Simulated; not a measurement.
# Charge state +1 of H_i (bond centre, by F) in LiNbF6 (R-3), part 2 of 2

Wanted: the geometry of H_i (bond centre, by F) at charge +1 in LiNbF6 (R-3), and the states that it brings. We take a cell of 64 host atoms with 1 H put in.

Plane-wave PAW DFT, PBEsol; relaxation and single points of a defect supercell at fixed charge in a uniform background.

So far: Starting point; Relaxation, PBEsol.

**2. Relaxation, PBEsol (continued)**

Level of this step: plane-wave PAW DFT, PBEsol; relaxation of all atoms of a defect supercell at fixed charge in a uniform background.

Relaxation path (22 of 23):

| step | energy less that of the first step (eV) | largest force component (eV/Å) |
| --- | --- | --- |
| 1 | 0.0000 | 37.8213 |
| 2 | -10.8664 | 12.8475 |
| 3 | -14.6594 | 6.0346 |
| 4 | -16.0999 | 2.9223 |
| 5 | -16.7438 | 1.6441 |
| 6 | -17.0656 | 1.0653 |
| 7 | -17.2361 | 0.7787 |
| 8 | -17.3552 | 0.5268 |
| 9 | -17.4656 | 0.5319 |
| 10 | -17.5987 | 0.4590 |
| 11 | -17.7412 | 0.6746 |
| 13 | -17.8284 | 0.6755 |
| 14 | -17.8665 | 0.0906 |
| 15 | -17.8679 | 0.0980 |
| 16 | -17.8743 | 0.0548 |
| 17 | -17.8765 | 0.0387 |
| 18 | -17.8778 | 0.0286 |
| 19 | -17.8784 | 0.0178 |
| 20 | -17.8788 | 0.0133 |
| 21 | -17.8790 | 0.0295 |
| 22 | -17.8792 | 0.0021 |
| 23 | -17.8792 | 0.0021 |

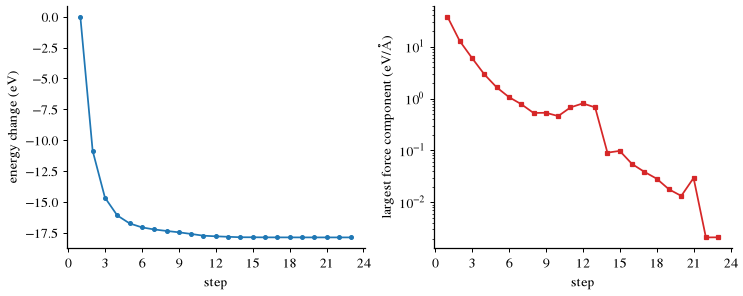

Energy and largest force along the relaxation.

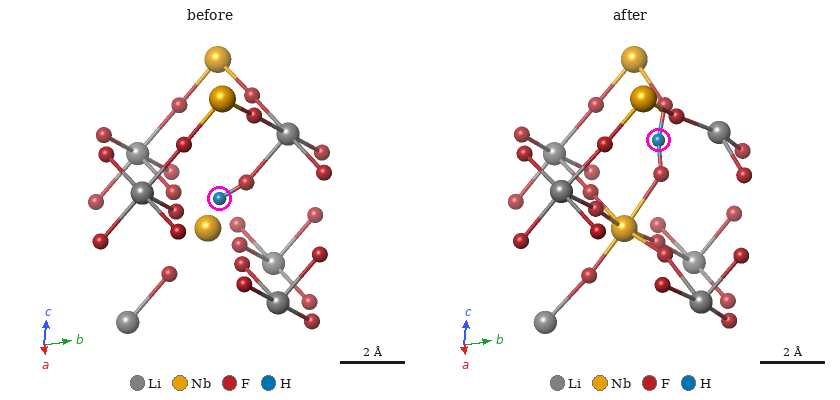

Before and after: the atoms that start within 5 Å of the centre. H65, which moves most, is ringed if it is among them.

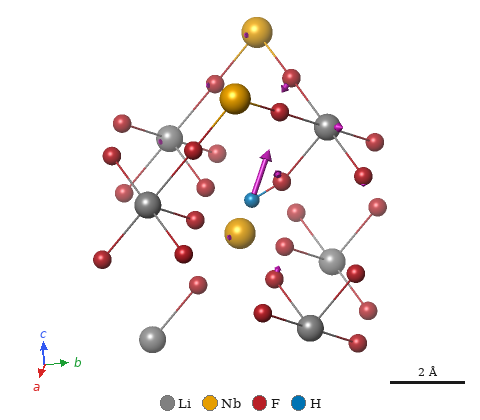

Displacements in the relaxation from the typed sites near the centre, scaled, the mean shift taken out; the longest in the cell stands for 1.96 Å.

The atoms that moved most (Å, from the sites as typed, ahead of the random displacement, the mean shift of all atoms taken out):

| atom | dx | dy | dz | length |
| --- | --- | --- | --- | --- |
| H65 | -1.323 | -1.432 | 0.221 | 1.962 |
| F31 | 0.304 | 0.215 | -0.179 | 0.413 |
| Li25 | -0.186 | 0.144 | 0.335 | 0.409 |
| F30 | -0.033 | -0.291 | -0.187 | 0.348 |
| F54 | 0.117 | 0.316 | 0.070 | 0.344 |
| F55 | -0.180 | -0.205 | 0.061 | 0.279 |
| F61 | 0.111 | 0.095 | -0.023 | 0.148 |
| Nb58 | 0.088 | -0.009 | -0.107 | 0.138 |

The largest force component ends at 0.0021 eV/Å, within the tolerance of 0.01 eV/Å. The energy fell by 17.88 eV, counted from the randomly displaced start.

Neighbours of H65 at the end:

| atom | distance (Å) |
| --- | --- |
| F30 | 1.143 |
| F31 | 1.145 |
| Li25 | 2.241 |
| F32 | 2.737 |
| F29 | 2.739 |
| F12 | 2.798 |
| F11 | 2.806 |
| Nb58 | 2.988 |
| Nb18 | 2.990 |

Among the atoms that came to bonding distance: F31–H65 1.14 Å (from 3.48).

**3. Levels and charges at this geometry**

This run also reports how far each state near the gap is spread.

The input, qp1.point/input.yaml:

```yaml
crystal:
  checkpoint: "../qp1.relax_smeared.run"
  host: checkpoint
total_charge: 1
basis:
  ecutwfc: 420
  xc_grid: 2
hamiltonian:
  xc: pbesol
kpoints:
  mp_grid: { grid: [1, 1, 1] }
scf:
  occupations: { method: fermi_dirac, width: 0.01 }
  max_iter: 80
output:
  forces: true
  eigenvalues: true
  charged_corrections:
    epsilon: 2.11
    static_epsilon: 6.37
    defect_position: [0.438312, 0.532035, 0.590887]
  eigenstates: { localisation: true }
  populations: true
  band_densities: [{ bands: [v1, v1] }, { bands: [c1, c1] }]
  write_density: true
  write_potential: true
  volumetric_format: npy
  elf: true
checkpoint:
  read: "../qp1.relax_smeared.run"
  write: "../qp1.point.run"
  compress: false
  write_wavefunctions: false
  write_every: 100000
```

Started as:

```
dft run input.yaml --threads 4 --pin off --max-ram 7536MiB --backend cpu --events-out ev --progress --plain --runs-dir out
```

Numbers of over 12 decimals in the logs are rounded to 6 here.

What it wrote:

```text
[...]
crystal.checkpoint: the structure is that of <dir>, a `relax` run, at its step 23: its result, under pbesol at a charge of 1 e; 65 atoms read, 0 with a starting moment; crystal.structure_sha256 for this input is
[...]
Crystal: 65 atoms, lattice volume = 972.017 Å³
Basis set: ecut = 420 eV, 18907 PW (Γ), exchange–correlation on 150×150×150 points (8 copies of the dense FFT grid, shifted against one another)
Bands: 297, of which v1, the nominal top of the filled ones, is band 232 counted from 1 (231 counted from 0)
Symmetry: 1 space group operations
[...]
k-points: 1
[...]
SCF iter   1: F=—  HF=-76094.514095 eV  |F-HF|=—  |Δ(HF+E_count)|=         —  Δρ=1.90e-6  dr2=8.13e-8  ethr=5.54e-11  ⟨swp⟩=3.0  Hψ=484  notcnv=0
[...]
SCF iter   2: F=-76094.514095 eV  HF=-76094.514095 eV  |F-HF|=6.16e-9  |Δ(HF+E_count)|=   4.79e-9  Δρ=1.25e-6  dr2=4.30e-8  ethr=1.75e-11  ⟨swp⟩=7.0  Hψ=1561  notcnv=0
SCF 1 converged in 2 iterations: F = -76094.514095 eV  dr2 = 4.30e-8
[...]
SCF converged after 2 iterations
Free energy (F): -76094.514095 eV
[...]
Internal energy: -76094.514095 eV  (E = F + TS)
E sigma→0 (E₀):  -76094.514095 eV
Fermi energy:    1.577497 eV
[...]
--- Forces (eV/Å), atoms counted from 1 ---
  atom   1  Li    -0.00013895     0.00004156    -0.00021334
  atom   2  Nb    -0.00036263    -0.00029439     0.00030767
  [... 9 atoms left out ...]
  atom  12  F      0.00105261    -0.00006633    -0.00138258
  [... 8 atoms left out ...]
  atom  21  F     -0.00079424    -0.00018346    -0.00024368
  [... 3 atoms left out ...]
  atom  25  Li    -0.00015198    -0.00032071    -0.00020192
  [... 4 atoms left out ...]
  atom  30  F      0.00047204     0.00009936    -0.00096790
  atom  31  F      0.00102651    -0.00045804    -0.00054554
  [... 3 atoms left out ...]
  atom  35  F      0.00123990    -0.00044295    -0.00116845
  [... 12 atoms left out ...]
  atom  48  F     -0.00026090    -0.00085113     0.00068851
  [... 6 atoms left out ...]
  atom  55  F      0.00012277    -0.00001167    -0.00019196
  [... 2 atoms left out ...]
  atom  58  Nb     0.00003237     0.00172219     0.00144872
  [... 6 atoms left out ...]
  atom  65  H     -0.00166039     0.00080625     0.00211553
  max |Σ_I F_I| component: 3.79e-5 eV/Å
--- Charged-cell corrections in eV (Makov–Payne, q = +1.000 e, ε = 2.110 of the electrons, 6.370 with the ions) ---
[...]
E_corr1          = +0.994919  (monopole, q²α_M/2εL)
  F Makov-Payne    = n/a  (the rows are of the electrons' constant alone; dft place-levels tells what screens the charge)
[...]
--- Band table (eV) ---
[...]
--- Löwdin populations: 65 sites ---
  site symbol       q [e]
     0     Li      2.2398
     1     Nb     11.0495
  [... 9 atoms left out ...]
    11      F      7.3860
  [... 8 atoms left out ...]
    20      F      7.3708
  [... 3 atoms left out ...]
    24     Li      2.2200
  [... 4 atoms left out ...]
    29      F      7.4071
    30      F      7.4070
  [... 3 atoms left out ...]
    34      F      7.3390
  [... 12 atoms left out ...]
    47      F      7.3708
  [... 6 atoms left out ...]
    54      F      7.3604
  [... 2 atoms left out ...]
    57     Nb     11.0460
  [... 6 atoms left out ...]
    64      H      0.5481
  spilling = 0.004262 (of n_electrons = 464.000000)
--- Band densities, each state counted as filled ---
  window                                       electrons  max residual (eV)  cut levels
  bands: [v1, v1]                               2.000000            9.6e-10           0
  bands: [c1, c1]                               2.000000             2.9e-5           0
```

It took 5.6 s on 4 threads of Arm Neoverse V2, shared host; peak memory 1.1 GiB; 20 s of CPU time.

States next to the filling edge at the first k-point, on the run's own zero (eigenstates.tsv). The participation number counts the atoms that a state is spread over, of 65; bands count from 0.

| spin | band | energy (eV) | occupation | participation | largest share on | share |
| --- | --- | --- | --- | --- | --- | --- |
| both | 226 | -1.067 | 2.00 | 9.3 | F62 | 0.12 |
| both | 227 | -1.025 | 2.00 | 17.9 | F40 | 0.09 |
| both | 228 | -1.010 | 2.00 | 20.0 | F40 | 0.08 |
| both | 229 | -0.939 | 2.00 | 18.3 | F13 | 0.09 |
| both | 230 | -0.933 | 2.00 | 18.6 | F13 | 0.09 |
| both | 231 | -0.811 | 2.00 | 16.0 | F47 | 0.07 |
| both | 232 | 3.966 | 0.00 | 4.6 | Nb18 | 0.33 |
| both | 233 | 4.014 | 0.00 | 4.6 | Nb58 | 0.34 |
| both | 234 | 4.061 | 0.00 | 4.6 | Nb18 | 0.34 |
| both | 235 | 4.109 | 0.00 | 4.7 | Nb58 | 0.32 |
| both | 236 | 4.251 | 0.00 | 4.8 | Nb58 | 0.34 |

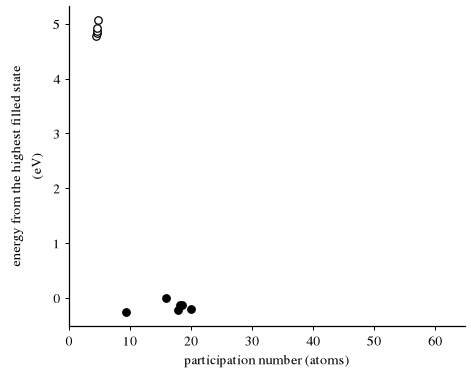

States next to the filling edge at the first k-point: energy against spread. Filled marks are occupied, open marks empty.

Under PBEsol at the zone centre alone, the highest filled state is spread over 16 of 65 atoms, and the lowest empty one, 4.78 eV above it, is spread over 5 of 65 atoms.

Valence electrons by atom (Löwdin), nearest atoms first, with the excess over far atoms of the same element, which can also hold differences between inequivalent host sites (the log counts sites from 0):

| atom | distance from the centre (Å) | electrons | excess |
| --- | --- | --- | --- |
| F30 | 1.00 | 7.407 | 0.009 |
| Nb58 | 1.12 | 11.046 | -0.006 |
| F48 | 1.92 | 7.371 | -0.028 |
| H65 | 1.96 | 0.548 | - |
| F12 | 2.04 | 7.386 | -0.012 |
| F55 | 2.14 | 7.360 | -0.038 |
| F21 | 2.32 | 7.371 | -0.028 |
| F35 | 2.96 | 7.339 | -0.059 |

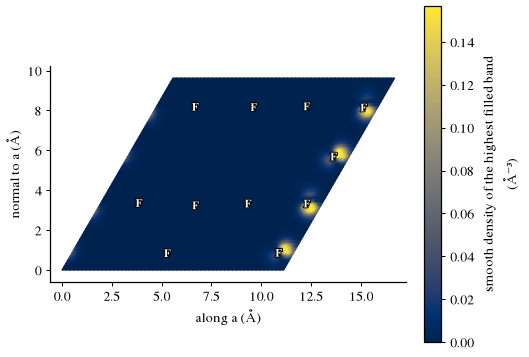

Smooth density of the highest filled band in the ab plane at fractional z = 0.591, through the centre, with atoms of F within 0.45 Å of it.

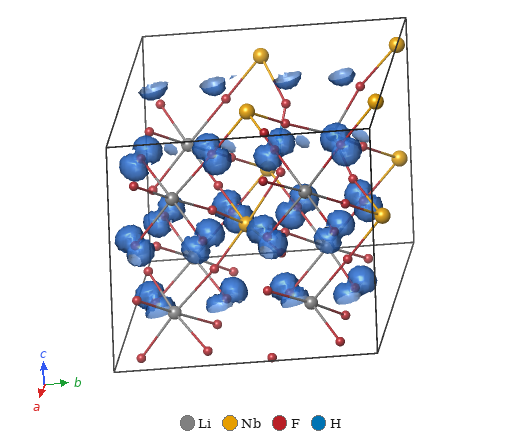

Surface of smooth density of the highest filled band = 0.031 Å⁻³, which holds about 70 % of the integral of its size. Bonds to atoms that aren't drawn are left out.

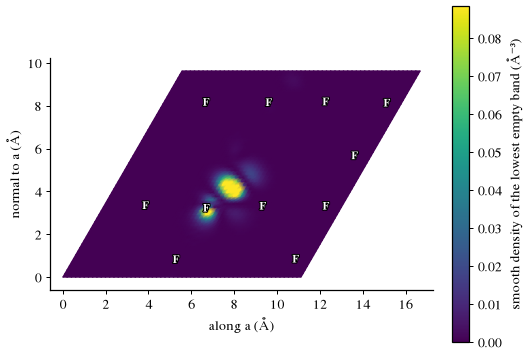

Smooth density of the lowest empty band in the ab plane at fractional z = 0.591, through the centre, with atoms of F within 0.45 Å of it.

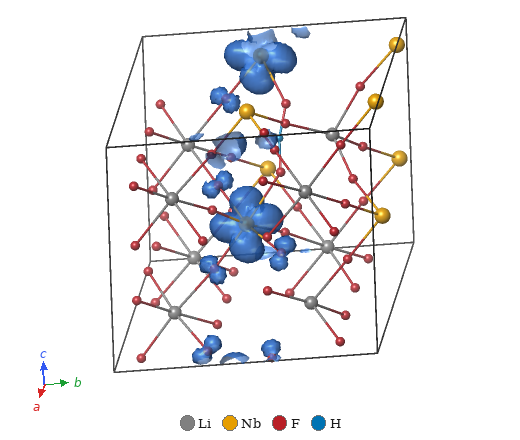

Surface of smooth density of the lowest empty band = 0.057 Å⁻³, which holds about 70 % of the integral of its size. Bonds to atoms that aren't drawn are left out.

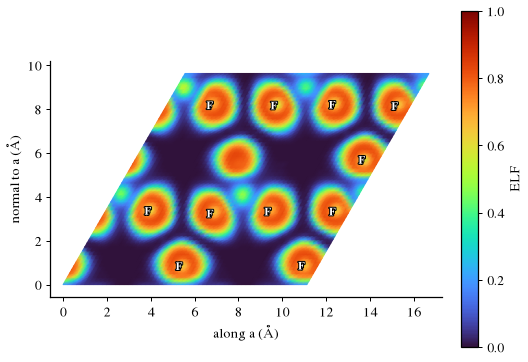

ELF in the ab plane at fractional z = 0.591, through the centre, with atoms of F within 0.45 Å of it. It is the smooth field of the valence electrons, not physical close to the nuclei.

From the caveats of place-levels on the PBEsol run of this state at the zone centre alone, each cut to its opening words:

- charge +1: it parts from the run at its places by a charge that spreads by about 4 Å along one vector (1.6 Å or more is wide), by its potential at epsilon 2.11, taken for [...]
- charge +1: its only k-point is the zone centre, where a defect's energies can be off by tenths of an eV or more
- charge +1: its alignment with the host at atomic sites is doubtful: the mean over the far sites moves by +0.0614 eV from their farther parts to their nearer, more than [...]
- charge +1: the far atoms show a dipole or second moment of the defect's charge, for which the correction takes or leaves out 0.367 eV: further moments aren't read, and [...]
- charge +1: its displacements don't fall off away from the defect: farther atoms stand 0.074 Å off the host's places

**4. What came out**

```json
{
  "charge": "+1",
  "total moment": "none, the run has no spin polarisation",
  "energy gained in the first finished relaxation of this state as set up": "17.88 eV, from the start as set up",
  "largest displacement from the places given at the start": "1.96 Å",
  "neighbours of H65": "F 1.14, F 1.14, Li 2.24, F 2.74, F 2.74, F 2.80, F 2.81 Å",
  "highest filled state at the first k-point": "spread over 16 of 65 atoms",
  "lowest empty state at the first k-point": "4.78 eV above it, spread over 5 of 65 atoms"
}
```

**Reading.** At charge +1 the cell relaxes by 17.88 eV from its start (a figure that depends in part on that start) in its first finished relaxation; after the last one (PBEsol) atoms stand up to 1.96 Å from the places given at the start; at the first k-point the highest filled state is spread over 16 of 65 atoms and the lowest empty one lies 4.78 eV above it. place-levels (PBEsol) holds charge +1 at 0 μB. The energy fell by 17.879 eV from the randomly displaced start; against the sites as typed, H65 ends farthest off, by 1.96 Å, once the mean shift is taken out. H65 ends 1.96 Å from where it was put, so the defect's name tells the start alone. Against a neutral run at the same places, place-levels reads the difference in charge as wide (4.01 Å where it is widest against the cell, wide from 1.57 Å); the carrier so read can be that of either run. Keep in mind: sampling at the zone centre alone can move energies of charged and open-shell states by tenths of an eV or more in cells of this size; PBEsol makes the gap too small and tends to spread out bound carriers.

[Logs are printed without paths, hosts, clocks, repeated set-up lines and the standing remarks that a program may print on its own settings, such as how far it seeks lower states.]

[Hosts, paths, dates, database ids (printed as entryN), source tags and the programs' standing remarks are cut or masked in the printed files.]

[A defect's name tells the site on which it was built; relaxed atoms can leave that site.]

[For some hosts the program warned that the k-mesh of the response run may be too coarse for force constants and the static dielectric constant; such warnings are not shown here.]
